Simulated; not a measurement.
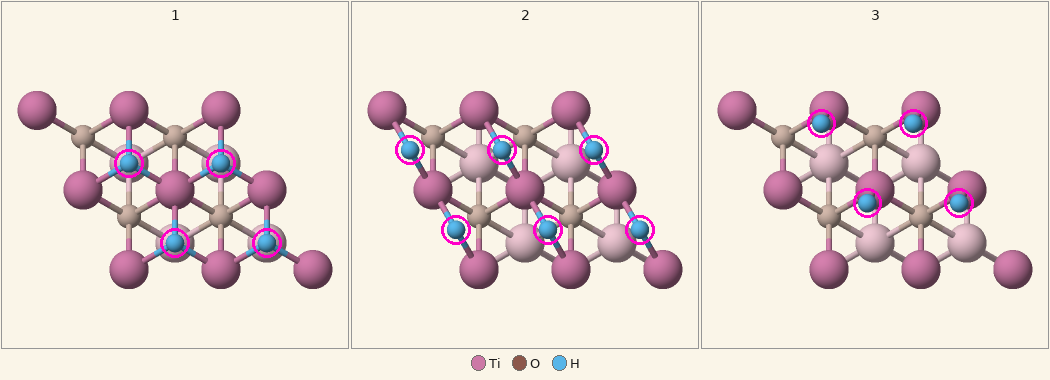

H on a Ti₂O(001) slab cut from the P-3m1 phase, its upper half relaxed before the scan (6 atoms of substrate and one adsorbate in a 1 × 1 cell). H is moved over the surface cell; relaxed at each place: the height of the adsorbate's atoms; substrate rigid; the origin of the map has the adsorbate above Ti6. Places are given modulo a cell vector. The map is drawn in real space over the plane of the surface. Grid: 6 × 6 points; 10 points were computed and 26 follow by symmetry. Energies: eV, counted from the lowest grid point. With one adsorbate in each 1 × 1 cell, its nearest image is 3.0 Å away, so neighbouring adsorbates interact. The runs have no spin polarisation; a magnetic state may lie lower. These are results of DFT PBE, scalar-relativistic, plane waves, PAW, not measurements. Settings: cutoff 420 eV, k-mesh 9×9×1, gaussian smearing 0.1 eV, no spin polarisation.

The numbered pictures are structures from this grid. Rings mark the moved atoms.

### Rank them by energy, lowest first.

1, at a threefold hollow over a third-layer Ti atom, (4/6, 2/6) of the cell vectors: 0.00 eV; 2, at a bridge site between two Ti atoms, (0/6, 3/6) of the cell vectors: 0.40 eV; 3, at (5/6, 5/6) of the cell vectors [nearest 1 Ti at 1.72 Å]: 1.48 eV.

The map, with the structures marked:

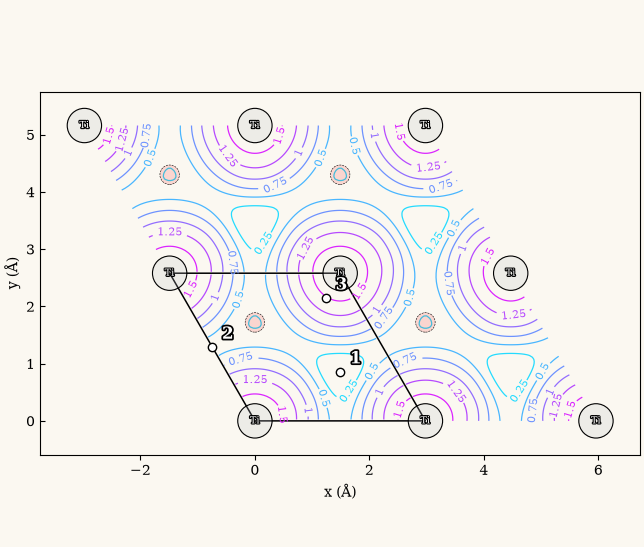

In the figure: contour lines labelled in eV, labelled circles for the atoms of the top layer and small ones for the second layer, the outline of one cell of the 2 × 2 shown. Between grid points the surface is interpolated.

Timing: the run behind this (7 atoms in its input) took 74 s (wall time) on 2 threads of AMD EPYC 9R45 (Zen 5). Command: `dft run input.yaml --threads 2 --pin off --max-ram 6144MiB --backend cpu --events-out ev --progress --plain --runs-dir out`. The host was shared, and the program was a development build.
